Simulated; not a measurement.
# Tin tetrachloride (SnCl4): one molecule under many settings

How do the results and run time of tin tetrachloride (SnCl4) respond when the settings are drawn wide?

Computed with an electronic-structure code, Gaussian basis. Level: the settings change from run to run.

## (1) The relaxed structure

The structure was relaxed beforehand with PBE0-D4 in a triple-zeta def2 set. Sn takes a core potential in def2 sets; no spin-orbit term is included.

SMILES `[Cl][Sn]([Cl])([Cl])[Cl]`, 5 atoms, charge 0, spin multiplicity 1.

Atoms are counted from 1 here; the program's logs count them from 0.

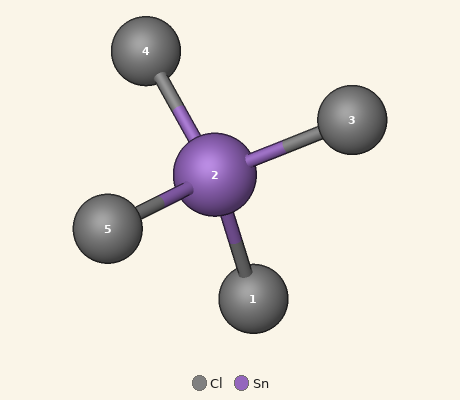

The geometry (chlorine grey, tin purple); atoms are numbered from 1 in the order of the file.

## (2) B2PLYP/x2c-TZVPPall

The input, in.yaml:

```yaml
crystal:
  periodic: [false, false, false]
  atoms:
    - {symbol: Cl, position_ang: [-1.086114, -0.176429, 1.993040]}
    - {symbol: Sn, position_ang: [0.009980, -0.014739, -0.008280]}
    - {symbol: Cl, position_ang: [1.909029, -1.288394, 0.057374]}
    - {symbol: Cl, position_ang: [-1.352422, -0.763152, -1.686551]}
    - {symbol: Cl, position_ang: [0.569429, 2.169016, -0.396983]}
basis:
  gaussian: {orbitals: x2c-TZVPPall}
hamiltonian: {xc: {name: B2PLYP}}
output: {forces: true}
```

Run with:

```console
dft run in.yaml --threads 4 --pin off --events-out ev --progress --plain --max-ram 10444MiB
```

Log:

```text
Functional definition: B2PLYP
  name "B2PLYP"
  cite "Grimme, J. Chem. Phys. 124, 034108 (2006) doi:10.1063/1.2148954"
  cite "Becke, Phys. Rev. A 38, 3098 (1988) doi:10.1103/PhysRevA.38.3098"
  cite "Lee, Yang & Parr, Phys. Rev. B 37, 785 (1988) doi:10.1103/PhysRevB.37.785"
  parameter a = 0.53
  parameter c = 0.27
  exchange = (1 - a)*b88_x + a*exact_x
  correlation = (1 - c)*lyp_c + c*(mp2_os + mp2_ss)
1587 factors; integrals over basis functions are off by at most 1.2e-3 eV
mean field evaluation 1: about -218284.8340 eV, gradient 2.6e1 eV
mean field evaluation 2: about -218284.9761 eV, gradient 2.7e1 eV
mean field evaluation 4: about -218286.7005 eV, gradient 2.1e0 eV
mean field evaluation 8: about -218286.7129 eV, gradient 1.8e-1 eV
mean field evaluation 16: about -218286.7130 eV, gradient 8.0e-5 eV
mean field -218286.71300296 eV, -8021.8887428105 hartree, gradient 3.2e-6 eV, S^2 0.000000; 0 other end points of the search recorded, 0 dependent functions left out
38 core orbitals not correlated: weight in the atoms' cores, before any rotation towards them, 1.000 or more for the frozen orbitals, at most 0.000 for the correlated occupied ones
reference -218286.71317981 eV, -8021.8887493097 hartree; 21, 21 occupied and 169, 169 virtual orbitals, 1587 factors
second order -35.35094715 eV of doubles, -0.00000000 eV of singles
the calculation of the forces begins
Total energy: -218296.25793554 eV, -8022.2395126131 hartree
Relativity: scalar
Atom 0 at    -1.086114    -0.176429     1.993040 Å, force    -0.103689    -0.015305     0.189248 eV/Å
Atom 1 at     0.009980    -0.014739    -0.008280 Å, force     0.000121    -0.000058    -0.000019 eV/Å
Atom 2 at     1.909029    -1.288394     0.057374 Å, force     0.179476    -0.120321     0.006192 eV/Å
Atom 3 at    -1.352422    -0.763152    -1.686551 Å, force    -0.128851    -0.070783    -0.158670 eV/Å
Atom 4 at     0.569429     2.169016    -0.396983 Å, force     0.052943     0.206467    -0.036751 eV/Å
Dipole moment:    -0.000006     0.000003     0.000001 e Å
```

Run time: 14 s. Hardware: 4 threads of Arm Neoverse V2, shared host; peak memory 0.81 GiB.

Largest force 0.216 eV/Å, dipole 0.00 D.

## (3) r2SCAN0/def2-mTZVPP

Set apart from the defaults: charge -1, multiplicity 2, restricted open-shell orbitals, a grid of angular degree 47, D3(BJ) dispersion, high accuracy.

Edit in.yaml of step 2 so:

```diff
@@ -9,4 +9,7 @@
 basis:
-  gaussian: {orbitals: x2c-TZVPPall}
-hamiltonian: {xc: {name: B2PLYP}}
+  gaussian: {orbitals: def2-mTZVPP, final_grid: {core_spheres: 20, valence_spheres: 16, degree: 47}}
+total_charge: -1
+magnetization: {spin_polarized: false, initial_magnetization: 1}
+hamiltonian: {xc: {name: r2SCAN0}, dispersion: d3bj}
+accuracy: high
 output: {forces: true}
```

Launched as before.

Log:

```text
Warning: the engine holds no damping parameters fitted to this dispersion correction and functional, so the run takes those fitted to r2scan0 beside the three-body term, which d3bj leaves out (hamiltonian.dispersion, under Limitations)
Functional definition: r2SCAN0
  name "r2SCAN0"
  cite "Bursch, Neugebauer, Ehlert & Grimme, J. Chem. Phys. 156, 134105 (2022) doi:10.1063/5.0086040"
  cite "Furness, Kaplan, Ning, Perdew & Sun, J. Phys. Chem. Lett. 11, 8208 (2020) doi:10.1021/acs.jpclett.0c02405"
  cite "Furness, Kaplan, Ning, Perdew & Sun, J. Phys. Chem. Lett. 11, 9248 (2020) doi:10.1021/acs.jpclett.0c03077"
  parent r2scan
  parameter a = 0.25
  parameter k0 = 0.174
  parameter k1 = 0.065
  parameter a1 = 4.9479
  exchange = (1 - a)*r2scan_x(k0 = k0, k1 = k1, a1 = a1) + a*exact_x
  correlation = r2scan_c
2612 factors; integrals over basis functions are off by at most 7.2e-9 eV
mean field evaluation 1: about -55926.6816 eV, gradient 1.5e1 eV
mean field evaluation 2: about -55926.7505 eV, gradient 1.5e1 eV
mean field evaluation 4: about -55927.3774 eV, gradient 8.0e-1 eV
mean field evaluation 8: about -55927.3803 eV, gradient 8.1e-3 eV
mean field evaluation 16: about -55927.3803 eV, gradient 6.6e-7 eV
mean field -55927.38033556 eV, -2055.2933183919 hartree, gradient 7.0e-8 eV, S^2 0.750000; 0 other end points of the search recorded, 0 dependent functions left out
the calculation of the forces begins
reference -55927.38033756 eV, -2055.2933184653 hartree; 46, 45 occupied and 98, 99 virtual orbitals, 2612 factors
Total energy: -55927.46328338 eV, -2055.2963666681 hartree
Atom 0 at    -1.086114    -0.176429     1.993040 Å, force    -1.480364    -0.218373     2.702879 eV/Å
Atom 1 at     0.009980    -0.014739    -0.008280 Å, force     0.000142    -0.000066    -0.000023 eV/Å
Atom 2 at     1.909029    -1.288394     0.057374 Å, force     2.564663    -1.720044     0.088661 eV/Å
Atom 3 at    -1.352422    -0.763152    -1.686551 Å, force    -1.840012    -1.010767    -2.266561 eV/Å
Atom 4 at     0.569429     2.169016    -0.396983 Å, force     0.755571     2.949249    -0.524956 eV/Å
Dipole moment:    -0.000014     0.000007     0.000002 e Å
```

Wall time 12 s (4 threads of Arm Neoverse V2, shared host); peak memory 0.98 GiB.

Largest force 3.089 eV/Å.

## (4) PBEsol/def2-SVPD

This run has atoms shaken by 0.08 Å.

The input, in.yaml:

```yaml
crystal:
  periodic: [false, false, false]
  atoms:
    - {symbol: Cl, position_ang: [-1.063231, -0.162230, 2.063321]}
    - {symbol: Sn, position_ang: [0.085601, -0.219865, -0.108780]}
    - {symbol: Cl, position_ang: [1.933482, -1.317392, 0.037504]}
    - {symbol: Cl, position_ang: [-1.278139, -0.747400, -1.714775]}
    - {symbol: Cl, position_ang: [0.540484, 2.167476, -0.422136]}
basis:
  gaussian: {orbitals: def2-SVPD}
hamiltonian: {xc: {name: PBEsol}}
```

The command is unchanged.

Log:

```text
Functional definition: PBEsol
  name "PBEsol"
  cite "Perdew et al., Phys. Rev. Lett. 100, 136406 (2008) doi:10.1103/PhysRevLett.100.136406"
  cite "Perdew, Burke & Ernzerhof, Phys. Rev. Lett. 77, 3865 (1996) doi:10.1103/PhysRevLett.77.3865"
  parent pbesol
  exchange = pbesol_x
  correlation = pbesol_c
1457 factors; their error is unknown
mean field evaluation 1: about -55807.9117 eV, gradient 2.7e1 eV
mean field evaluation 2: about -55802.8729 eV, gradient 5.1e1 eV
mean field evaluation 4: about -55809.8626 eV, gradient 1.7e0 eV
mean field evaluation 8: about -55809.8658 eV, gradient 3.2e-2 eV
mean field evaluation 16: about -55809.8272 eV, gradient 3.0e-5 eV
mean field -55809.82720263 eV, -2050.9733204372 hartree, gradient 3.0e-5 eV, S^2 0.000000; 0 other end points of the search recorded, 0 dependent functions left out
reference -55809.82725506 eV, -2050.9733223637 hartree; 45, 45 occupied and 95, 95 virtual orbitals, 1457 factors
Total energy: -55809.82725506 eV, -2050.9733223637 hartree
```

Run time: 1.2 s. Hardware: 4 threads of Arm Neoverse V2, shared host.

## (5) wB97M-V/STO-3G

The input, in.yaml:

```yaml
crystal:
  periodic: [false, false, false]
  atoms:
    - {symbol: Cl, position_ang: [-1.086114, -0.176429, 1.993040]}
    - {symbol: Sn, position_ang: [0.009980, -0.014739, -0.008280]}
    - {symbol: Cl, position_ang: [1.909029, -1.288394, 0.057374]}
    - {symbol: Cl, position_ang: [-1.352422, -0.763152, -1.686551]}
    - {symbol: Cl, position_ang: [0.569429, 2.169016, -0.396983]}
basis:
  gaussian: {orbitals: STO-3G}
hamiltonian: {xc: {name: wB97M-V}}
output: {forces: true}
```

Same command.

Log:

```text
Functional definition: wB97M-V
  name "wB97M-V"
  cite "Mardirossian & Head-Gordon, J. Chem. Phys. 144, 214110 (2016) doi:10.1063/1.4952647"
  cite "Becke, J. Chem. Phys. 107, 8554 (1997) doi:10.1063/1.475007"
  cite "Vydrov & Van Voorhis, J. Chem. Phys. 133, 244103 (2010) doi:10.1063/1.3521275"
  # Of w^i u^j: cxij and so on, Table III.
  parameter omega = 0.3/bohr
  parameter cx = 0.15
  parameter cx01 = 1.007
  parameter cx10 = 0.259
  parameter css00 = 0.443
  parameter css04 = -1.437
  parameter css10 = -4.535
  parameter css20 = -3.390
  parameter css43 = 4.278
  parameter cos00 = 1.000
  parameter cos10 = 1.358
  parameter cos20 = 2.924
  parameter cos21 = -8.812
  parameter cos60 = -1.390
  parameter cos61 = 9.142
  parameter b = 6.0
  parameter c = 0.01
  gx(w, u) = 1 - cx + cx01*u + cx10*w
  gss(w, u) = css00 + css04*u^4 + css10*w + css20*w^2 + css43*w^4*u^3
  gos(w, u) = cos00 + cos10*w + (cos20 + cos21*u)*w^2 + (cos60 + cos61*u)*w^6
  exchange = spin_sum(e_x_unif_sr(omega)*gx(b97_w, b97_u_x)) + cx*exact_x_sr(omega) + exact_x_lr(omega)
  correlation = spin_sum(e_c_pw_mod_same_spin*gss(b97_w, b97_u_same))
      + integral(e_c_pw_mod_opposite_spin*gos(b97_w_opposite, b97_u_opposite)) + vv10(b, c)
742 factors; integrals over basis functions are off by at most 2.2e-5 eV
175 factors; integrals over basis functions are off by at most 3.8e-7 eV
mean field evaluation 1: about -211882.5524 eV, gradient 2.3e1 eV
mean field evaluation 2: about -211885.8146 eV, gradient 6.1e0 eV
mean field evaluation 4: about -211885.9966 eV, gradient 6.1e-2 eV
mean field evaluation 8: about -211885.9970 eV, gradient 1.2e-3 eV
mean field -211885.99697375 eV, -7786.6667672983 hartree, gradient 2.6e-5 eV, S^2 0.000000; 0 other end points of the search recorded, 0 dependent functions left out
the calculation of the forces begins
reference -211885.99699579 eV, -7786.6667681081 hartree; 59, 59 occupied and 4, 4 virtual orbitals, 742 factors
Total energy: -211885.99699579 eV, -7786.6667681081 hartree
Atom 0 at    -1.086114    -0.176429     1.993040 Å, force    -0.036324    -0.005368     0.066236 eV/Å
Atom 1 at     0.009980    -0.014739    -0.008280 Å, force     0.000132    -0.000065    -0.000016 eV/Å
Atom 2 at     1.909029    -1.288394     0.057374 Å, force     0.062743    -0.042022     0.002153 eV/Å
Atom 3 at    -1.352422    -0.763152    -1.686551 Å, force    -0.045115    -0.024784    -0.055512 eV/Å
Atom 4 at     0.569429     2.169016    -0.396983 Å, force     0.018563     0.072239    -0.012860 eV/Å
Dipole moment:    -0.000001     0.000002    -0.000000 e Å
```

It took 2.9 s on 4 threads of Arm Neoverse V2, shared host.

Largest force 0.076 eV/Å, dipole 0.00 D.

## (6) B97/def2-TZVPP

Set apart from the defaults: a point charge of 2.00 e beside it.

Edit in.yaml of step 5 so:

```diff
@@ -9,4 +9,3 @@
 basis:
-  gaussian: {orbitals: STO-3G}
-hamiltonian: {xc: {name: wB97M-V}}
-output: {forces: true}
+  gaussian: {orbitals: def2-TZVPP, point_charges: [{charge: 2.00, position_ang: [5.275, 0.596, 0.655]}]}
+hamiltonian: {xc: {name: B97}}
```

The command is unchanged.

Log:

```text
Functional definition: B97
  name "B97"
  cite "Becke, J. Chem. Phys. 107, 8554 (1997) doi:10.1063/1.475007"
  parameter cx = 0.1943
  parameter cx0 = 0.8094
  parameter cx1 = 0.5073
  parameter cx2 = 0.7481
  parameter css0 = 0.1737
  parameter css1 = 2.3487
  parameter css2 = -2.4868
  parameter cos0 = 0.9454
  parameter cos1 = 0.7471
  parameter cos2 = -4.5961
  exchange = spin_sum(e_x_unif_s*poly(b97_u_x, cx0, cx1, cx2)) + cx*exact_x
  correlation = spin_sum(e_c_pw_same_spin*poly(b97_u_same, css0, css1, css2))
      + integral(e_c_pw_opposite_spin*poly(b97_u_opposite, cos0, cos1, cos2))
1684 factors; their error is unknown
mean field evaluation 1: about -55921.4956 eV, gradient 2.7e1 eV
mean field evaluation 2: about -55920.6745 eV, gradient 3.5e1 eV
mean field evaluation 4: about -55923.1471 eV, gradient 9.8e-1 eV
mean field evaluation 8: about -55923.2985 eV, gradient 1.9e-2 eV
mean field -55923.29849880 eV, -2055.1433136579 hartree, gradient 7.5e-5 eV, S^2 0.000000; 0 other end points of the search recorded, 0 dependent functions left out
reference -55923.29852607 eV, -2055.1433146598 hartree; 45, 45 occupied and 173, 173 virtual orbitals, 1684 factors
Total energy: -55923.29852607 eV, -2055.1433146598 hartree
```

Wall time 4.4 s (4 threads of Arm Neoverse V2, shared host); peak memory 0.69 GiB.

(Continued in part 2 of 2.)
